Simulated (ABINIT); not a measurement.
# Optical response of MgTe

Wanted: where MgTe starts to absorb, how strongly, and its refractive index.

Calculated with ABINIT 10.8.3; DFT, PBE, plane waves with norm-conserving potentials (PseudoDojo), scalar-relativistic, independent-particle linear optical response without local fields.

**1. Set-up**

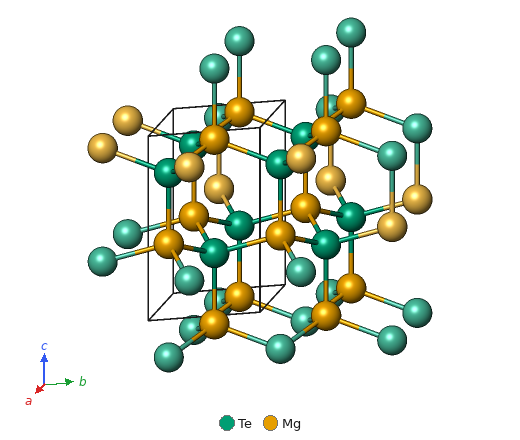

Start, viewed slightly off an axis; tellurium teal, magnesium orange. 2×2×1 cells are drawn. Some periodic images of atoms are drawn too.

**2. Ground state, bands and velocity matrix elements**

First the ground state: is it a metal or has it a gap?

This step: DFT, PBE, plane waves with norm-conserving potentials (PseudoDojo), scalar-relativistic, ground state, bands at fixed density and velocity matrix elements (ABINIT 10.8.3).

The input, run.abi:

```
# ground state, bands on a dense mesh, and the derivatives d/dk of the wave functions
ndtset 3

ngkpt1 6 6 3
shiftk1 0.0 0.0 0.0
tolvrs1 1.0d-12
nband1 30
prtden1 1

iscf2 -2
getden2 1
ngkpt2 8 8 5
shiftk2 0.0 0.0 0.0
kptopt2 1
nband2 77
nbdbuf2 4
tolwfr2 1.0d-14

optdriver3 8
wfk_task3 "wfk_ddk"
prtevk3 1
getwfk3 2
getden3 1
iscf3 -2
ngkpt3 8 8 5
shiftk3 0.0 0.0 0.0
kptopt3 1
nband3 77

nshiftk 1
occopt 3
tsmear 0.001837
ecut 45.0
nstep 80
iomode 3
chksymbreak 0
chkprim 0
chksymtnons 0
acell 3*1.0 Angstrom
rprim
  4.519999999997 0.000000000000 0.000000000000
  -2.259999999998 3.914434825103 0.000000000000
  0.000000000000 0.000000000000 7.330000000000
natom 4
ntypat 2
znucl 52 12
typat 1 1 2 2
xred
  0.666666666667 0.333333333333 0.885000000000
  0.333333333333 0.666666666667 0.385000000000
  0.666666666667 0.333333333333 0.500000000000
  0.333333333333 0.666666666667 0.000000000000
pseudos "Te.upf, Mg.upf"
```

Launch:

```console
mpirun -n 4 abinit run.abi
```

Numbers of over 12 decimals in the logs are rounded to 6 here.

Log:

```text
DATASET    1 : space group P6_3 m c (#186); Bravais hP (primitive hexag.)
 DATASET    2 : space group P6_3 m c (#186); Bravais hP (primitive hexag.)
 DATASET    3 : space group P6_3 m c (#186); Bravais hP (primitive hexag.)
            ngfft          54      54      90
                         0.01852    0.01852    0.11111    0.11111    0.05556    0.11111
                         0.03750    0.03750    0.01875    0.01875    0.00625    0.03750
                         0.03750    0.03750    0.01875    0.03750    0.07500    0.07500
                         0.03750    0.03750    0.00625    0.03750    0.03750    0.03750
                         0.01875    0.03750    0.07500    0.07500    0.03750    0.03750
                         0.03750    0.03750    0.01875    0.01875    0.00625    0.03750
                         0.03750    0.03750    0.01875    0.03750    0.07500    0.07500
                         0.03750    0.03750    0.00625    0.03750    0.03750    0.03750
                         0.01875    0.03750    0.07500    0.07500    0.03750    0.03750
== DATASET  1 ==================================================================
 Real(R)+Recip(G) space primitive vectors, cartesian coordinates (Bohr,Bohr^-1):
 R(1)=  8.5415621  0.0000000  0.0000000  G(1)=  0.1170746  0.0675931  0.0000000
 R(2)= -4.2707810  7.3972098  0.0000000  G(2)=  0.0000000  0.1351861  0.0000000
 R(3)=  0.0000000  0.0000000 13.8516925  G(3)=  0.0000000  0.0000000  0.0721933
 Unit cell volume ucvol=  8.7520155E+02 bohr^3
 Angles (23,13,12)=  9.00000000E+01  9.00000000E+01  1.20000000E+02 degrees
 getcut: wavevector=  0.0000  0.0000  0.0000  ngfft=  54  54  90
     iter   Etot(hartree)      deltaE(h)  residm     vres2
 ETOT  1  -327.81410011452    -3.278E+02 1.160E+00 1.468E+02
 ETOT  2  -328.63467832001    -8.206E-01 7.290E-03 1.410E+01
 ETOT  3  -328.63669321661    -2.015E-03 1.658E-03 6.278E-01
 ETOT  4  -328.63672360320    -3.039E-05 7.296E-04 1.530E-01
 ETOT  5  -328.63672958770    -5.985E-06 3.686E-04 2.015E-02
 ETOT  6  -328.63673009672    -5.090E-07 1.619E-04 1.891E-03
 ETOT  7  -328.63673020402    -1.073E-07 1.300E-04 1.162E-04
 ETOT  8  -328.63673020876    -4.741E-09 1.133E-04 1.298E-05
 ETOT  9  -328.63673020950    -7.387E-10 7.632E-05 1.019E-06
 ETOT 10  -328.63673020953    -3.854E-11 9.901E-05 4.873E-08
 ETOT 11  -328.63673020953     6.878E-12 4.295E-05 1.764E-09
 ETOT 12  -328.63673020954    -1.637E-11 7.868E-05 1.108E-10
 ETOT 13  -328.63673020954     1.478E-12 1.317E-04 6.278E-12
 ETOT 14  -328.63673020955    -3.354E-12 2.871E-04 8.164E-14
 At SCF step   14       vres2   =  8.16E-14 < tolvrs=  1.00E-12 =>converged.
 Cartesian components of stress tensor (hartree/bohr^3)
  sigma(1 1)= -9.85630920E-05  sigma(3 2)=  0.00000000E+00
  sigma(2 2)= -9.85630920E-05  sigma(3 1)=  0.00000000E+00
  sigma(3 3)= -5.16100790E-05  sigma(2 1)=  0.00000000E+00
 Mean square residual over all n,k,spin=   85.861E-08; max=  28.708E-05
 Fermi (or HOMO) energy (hartree) =   0.12590   Average Vxc (hartree)=  -0.30792
 Eigenvalues (hartree) for nkpt=  14  k points:
 kpt#   1, nband= 30, wtk=  0.00926, kpt=  0.0000  0.0000  0.0000 (reduced coord)
  -2.68627   -2.68627   -1.46529   -1.46529   -1.46503   -1.46503   -1.46503   -1.46503
  -1.22018   -1.22018   -1.22018   -1.22018   -1.21985   -1.21984   -1.21968   -1.21968
  -1.21966   -1.21966   -0.30772   -0.28366   -0.04839    0.05281    0.05281    0.07128
   0.07128    0.07686    0.17044    0.18372    0.26856    0.28266
   2.00000    2.00000    2.00000    2.00000    2.00000    2.00000    2.00000    2.00000
   2.00000    2.00000    2.00000    2.00000    2.00000    2.00000    2.00000    2.00000
   2.00000    2.00000    2.00000    2.00000    2.00000    2.00000    2.00000    2.00000
   2.00000    2.00000    0.00000    0.00000    0.00000    0.00000
kinetic             :  1.81744916007447E+02
hartree             :  1.09546300585844E+02
xc                  : -6.51792549120264E+01
Ewald energy        : -1.56475161682817E+02
psp_core            :  5.46081415511497E+00
local_psp           : -3.08825348070614E+02
non_local_psp       : -9.49089962924941E+01
internal            : -3.28636730209545E+02
'-kT*entropy'       : -2.37893181126909E-14
total_energy        : -3.28636730209545E+02
total_energy_eV     : -8.94266100034819E+03
 Cartesian components of stress tensor (hartree/bohr^3)
  sigma(1 1)= -9.85630920E-05  sigma(3 2)=  0.00000000E+00
  sigma(2 2)= -9.85630920E-05  sigma(3 1)=  0.00000000E+00
  sigma(3 3)= -5.16100790E-05  sigma(2 1)=  0.00000000E+00
-Cartesian components of stress tensor (GPa)         [Pressure=  2.4394E+00 GPa]
== DATASET  2 ==================================================================
 Real(R)+Recip(G) space primitive vectors, cartesian coordinates (Bohr,Bohr^-1):
 R(1)=  8.5415621  0.0000000  0.0000000  G(1)=  0.1170746  0.0675931  0.0000000
 R(2)= -4.2707810  7.3972098  0.0000000  G(2)=  0.0000000  0.1351861  0.0000000
 R(3)=  0.0000000  0.0000000 13.8516925  G(3)=  0.0000000  0.0000000  0.0721933
 Unit cell volume ucvol=  8.7520155E+02 bohr^3
 Angles (23,13,12)=  9.00000000E+01  9.00000000E+01  1.20000000E+02 degrees
 getcut: wavevector=  0.0000  0.0000  0.0000  ngfft=  54  54  90
 Mean square residual over all n,k,spin=   47.334E-16; max=  99.997E-16
 Eigenvalues (hartree) for nkpt=  30  k points:
 kpt#   1, nband= 77, wtk=  0.00313, kpt=  0.0000  0.0000  0.0000 (reduced coord)
  -2.68627   -2.68627   -1.46529   -1.46529   -1.46503   -1.46503   -1.46503   -1.46503
  -1.22018   -1.22018   -1.22018   -1.22018   -1.21985   -1.21984   -1.21968   -1.21968
  -1.21966   -1.21966   -0.30772   -0.28366   -0.04839    0.05281    0.05281    0.07128
   0.07128    0.07686    0.17044    0.18372    0.26856    0.26856    0.28388    0.30432
   0.30432    0.34348    0.34348    0.37664    0.38281    0.41217    0.41217    0.41413
   0.44054    0.53076    0.54421    0.54421    0.59175    0.59175    0.61014    0.64324
   0.64324    0.67329    0.67329    0.74817    0.75244    0.77003    0.79487    0.86694
   0.86694    0.87032    0.87032    0.87276    0.89467    0.90743    0.92068    0.92068
   0.92237    0.92237    1.01117    1.01117    1.03427    1.04236    1.04236    1.07438
   1.07438    1.07809    1.09040    1.09040    1.11337
== DATASET  3 ==================================================================
            ngfft          54      54      90
                         0.01852    0.01852    0.11111    0.11111    0.05556    0.11111
                         0.03750    0.03750    0.01875    0.01875    0.00625    0.03750
                         0.03750    0.03750    0.01875    0.03750    0.07500    0.07500
                         0.03750    0.03750    0.00625    0.03750    0.03750    0.03750
                         0.01875    0.03750    0.07500    0.07500    0.03750    0.03750
                         0.03750    0.03750    0.01875    0.01875    0.00625    0.03750
                         0.03750    0.03750    0.01875    0.03750    0.07500    0.07500
                         0.03750    0.03750    0.00625    0.03750    0.03750    0.03750
                         0.01875    0.03750    0.07500    0.07500    0.03750    0.03750
[shortened to cell, iterations, levels, energies and stress; the echo of variables, forces, comments, warnings and credits are left out]
```

It took 6.2 min on 4 MPI ranks of Intel Xeon Platinum 8559C (Emerald Rapids), shared host; peak memory 0.24 GiB.

This step gave:

- total energy: -328.6 Ha
- gap on the k-mesh: 2.546 eV
- direct gap on the mesh: 2.546 eV

There is a gap, 2.55 eV on this mesh (points off the mesh can give less), so no carriers' term is needed.

**3. Optical response**

The spectrum is a sum over vertical transitions between filled and empty bands at the fixed density, so many empty bands are needed.

This step: DFT, PBE, plane waves with norm-conserving potentials (PseudoDojo), scalar-relativistic, independent-particle linear optical response without local fields (ABINIT 10.8.3).

The input, optic.abi:

```
&FILES
 ddkfile_1 = 'runo_DS3_1_EVK.nc',
 ddkfile_2 = 'runo_DS3_2_EVK.nc',
 ddkfile_3 = 'runo_DS3_3_EVK.nc',
 wfkfile = 'runo_DS2_WFK.nc'
/
&PARAMETERS
 broadening = 0.001837,
 domega = 0.0020212,
 maxomega = 0.80849,
 scissor = 0.0,
 tolerance = 0.002,
 nband_sum = 73
/
&COMPUTATIONS
 num_lin_comp = 2,
 lin_comp = 11, 33,
 num_nonlin_comp = 0,
 num_linel_comp = 0,
 num_nonlin2_comp = 0
/
```

Launch:

```console
optic optic.abi
```

Log:

```text

 OPTIC has originally been developed by
 S. Sharma, J. K. Dewhurst and C. Ambrosch-Draxl, Phys. Rev. B 67, 165332 (2003), and
 S. Sharma and C. Ambrosch-Draxl, Physica Scripta T 109 (2004).

 rprimd(bohr)      =   8.54156   0.00000   0.00000
                      -4.27078   7.39721   0.00000
                       0.00000   0.00000  13.85169
 natom             =       4
 nkpt,mband        =      30      77
 ecut              =  45.00000 Ha
 newocc: new Fermi energy is       0.123382 , with nelect=     52.000000, Number of bisection calls: 10
 Fermi level: 3.3574  (eV)

 fermie            =   0.12338 Ha   3.35740 eV
 Scissor shift     =   0.00000 Ha
 Tolerance on closeness to singularities     =   0.00200 Ha
 Smearing factor      =   0.00184 Ha
 Will use the antiresonant approximation (meaning that the antiresonant terms are neglected)
 Will not perform the bands decomposition
 linear coeffs to be calculated :
 11 33
 non-linear coeffs to be calculated :

 electronic part of electro-optic coeffs to be calculated :

 non-linear coeffs (V2) to be calculated :

 linear optic matrix elements will be printed :0
 optic : Call pmat2cart
 No scissor shift to be applied. Returning to main optic routine.
 optic : Call linopt
  linopt            1           1
 calculated the component:           1           1   of dielectric function
  with broadening:         (0.000000,1.83700000000000009E-003)
 and scissors shift:   0.000000
 energy window:   102.932682      eV   3.782706      Ha
  linopt            3           3
 calculated the component:           3           3   of dielectric function
  with broadening:         (0.000000,1.83700000000000009E-003)
 and scissors shift:   0.000000
 energy window:   102.932682      eV   3.782706      Ha
 optic : Call nlinopt
 optic : Call linelop
 optic : Call nonlinopt

================================================================================

 Calculation completed.
-
program: optic
version: 10.8.3
start_datetime:
end_datetime:
overall_cpu_time:           0.6
overall_wall_time:           0.6
mpi_procs: 1
omp_threads: 1
...
```

The job ended after 1.2 s (1 thread; peak memory 0.07 GiB).

This step gave:

| Property | Result |
| --- | --- |
| electronic dielectric constant ε∞, mean over x, y and z (by symmetry where fewer were run) | 6.003 |
| centre of weight of the strongest loss peak in the window | 14.49 eV |

The Im ε has structure finer than the step of the table below, so its rows give means over 2 eV, whole bins alone (the curve runs from 0.0550 to 21.9 eV). Peaks (eV: height): E ∥ x 4.5: 26.1, 5.4: 17.9; E ∥ z 4.1: 16.3, 4.5: 18.6, 4.9: 14.8, 5.1: 14.8, 5.4: 14.0, 6.2: 9.95, 6.5: 9.64.

Sum at mesh points, not converged in k; values under the direct gap are tails of Lorentzian lines. Table of Im ε by photon energy; means over each step:

```csv
photon energy (eV),E ∥ x,E ∥ z
2,0.181,0.220
4,7.48,7.99
6,8.69,8.35
8,2.85,2.85
10,0.910,0.876
12,0.463,0.461
14,0.371,0.334
16,0.227,0.245
18,0.154,0.160
20,0.104,0.0980
```

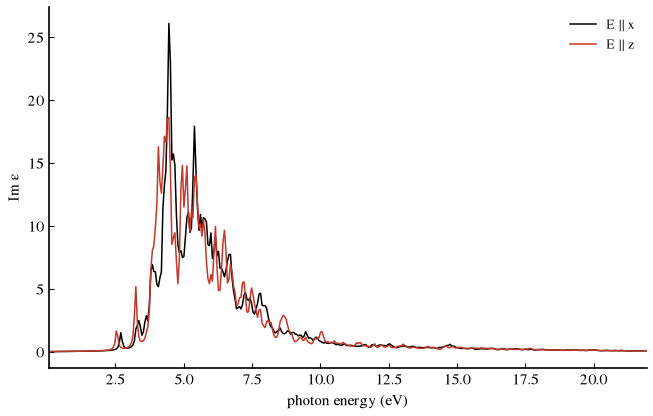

Im ε, plotted against photon energy.

The reflectivity at normal incidence has structure finer than the step of the table below, so its rows give means over 2 eV, whole bins alone (the curve runs from 0.0550 to 21.9 eV). Peaks (eV: height): E ∥ x 4.5: 55.9, 5.4: 51.9, 6.9: 59.5, 7.5: 51.9, 8.3: 66.0, 9.6: 57.5, 10.1: 61.2; E ∥ z 7.3: 57.0, 7.6: 58.5, 7.9: 63.8, 8.3: 66.2, 9.1: 70.9, 9.6: 62.1, 10.2: 59.4.

Sum at mesh points, not converged in k. The reflectivity at normal incidence by photon energy; means over each step:

```csv
photon energy (eV),E ∥ x (%),E ∥ z (%)
2,20.8,21.3
4,36.5,37.0
6,46.9,46.3
8,52.6,52.5
10,54.9,52.8
12,38.6,39.8
14,20.9,22.0
16,12.9,11.4
18,5.88,5.72
20,3.03,3.02
```

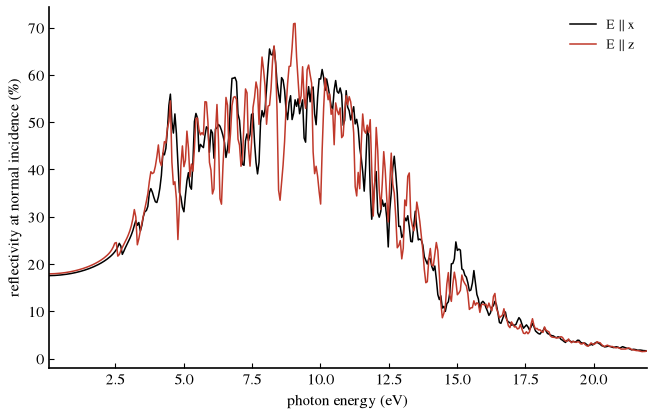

Reflectivity at normal incidence, plotted against photon energy.

The loss function −Im 1/ε at q → 0 has structure finer than the step of the table below, so its rows give means over 2 eV, whole bins alone (the curve runs from 0.0550 to 21.9 eV). Peaks (eV: height): E ∥ x 11.8: 1.96, 12.4: 1.96, 12.9: 2.60, 13.7: 3.20, 15.1: 3.81, 15.6: 3.49, 16.4: 2.29; E ∥ z 12.8: 3.02, 13.3: 3.25, 13.7: 3.86, 14.3: 4.21, 14.7: 2.83, 15.0: 2.92, 15.2: 2.98.

Sum at mesh points, not converged in k; values under the direct gap are tails of Lorentzian lines. Loss function −Im 1/ε at q → 0 against energy loss; means over each step:

```csv
energy loss (eV),E ∥ x,E ∥ z
2,0.00290,0.00341
4,0.0389,0.0418
6,0.103,0.114
8,0.190,0.194
10,0.397,0.437
12,1.49,1.48
14,2.55,2.73
16,2.32,2.10
18,0.943,0.935
20,0.401,0.381
```

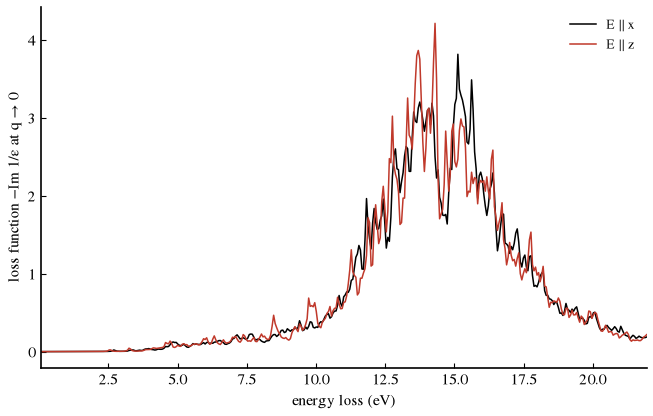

Loss function −Im 1/ε at q → 0 against energy loss.

Optical constants at common wavelengths, from n + ik = √ε:

```csv
wavelength (nm),n x,k x,R (%) x,1/α x,n z,k z,R (%) z,1/α z
800,2.55,0.008,19.1,8.0 µm,2.59,0.009,19.6,7.3 µm
633,2.63,0.012,20.2,4.2 µm,2.68,0.014,20.8,3.6 µm
532,2.74,0.020,21.7,2.1 µm,2.82,0.033,22.7,1.3 µm
450,2.77,0.141,22.1,255 nm,2.89,0.048,23.6,742 nm
365,3.16,0.334,27.4,87 nm,3.13,0.151,26.7,193 nm
248,2.55,1.482,31.2,13 nm,2.75,2.146,41.0,9.2 nm
193,1.43,2.232,47.4,6.9 nm,2.01,2.046,39.2,7.5 nm
```

Below the direct gap, k and the depth come from the tails of the Lorentzian lines, not from transitions.

Rows near the edge hang on the gap, which this functional as a rule makes too small, and phonon-assisted absorption is left out.

**4. Summary of results**

```json
{
 "electronic dielectric constant ε∞, mean over x, y and z (by symmetry where fewer were run) (independent particles)": "6.00",
 "centre of weight of the strongest loss peak in the window, first axis": "14.5 eV"
}
```

In words: At this level (PBE, independent particles) MgTe has a mean ε∞ = 6.00 and n = 2.47 at 1550 nm (E ∥ x). On the mesh the gap is 2.55 eV and the least direct gap 2.55 eV. The static values by axis are 5.96 (x), 6.09 (z). Excitons and phonon-assisted transitions are missing, and so are local fields; PBE gaps are as a rule too small, which pulls the onset down and ε∞ up. Spin-orbit coupling is left out although heavy atoms are present. The mesh misses the corner K of the hexagonal zone, so gaps read from it can be too wide where band edges lie there. The sum runs over mesh points 0.20 Å⁻¹ apart with no interpolation, so peaks are partly noise of the mesh and static values carry its error. Besides steps told in other documents, this task had 1 run with a known fault of program or setting; those not told in a step above aren't shown.

[Logs are printed without paths, hosts, clocks, repeated set-up lines and the standing remarks that a program may print on its own settings, such as how far it seeks lower states.]

[Hosts, paths, dates, database ids (printed as entryN), source tags and the programs' standing remarks are cut or masked in the printed files.]
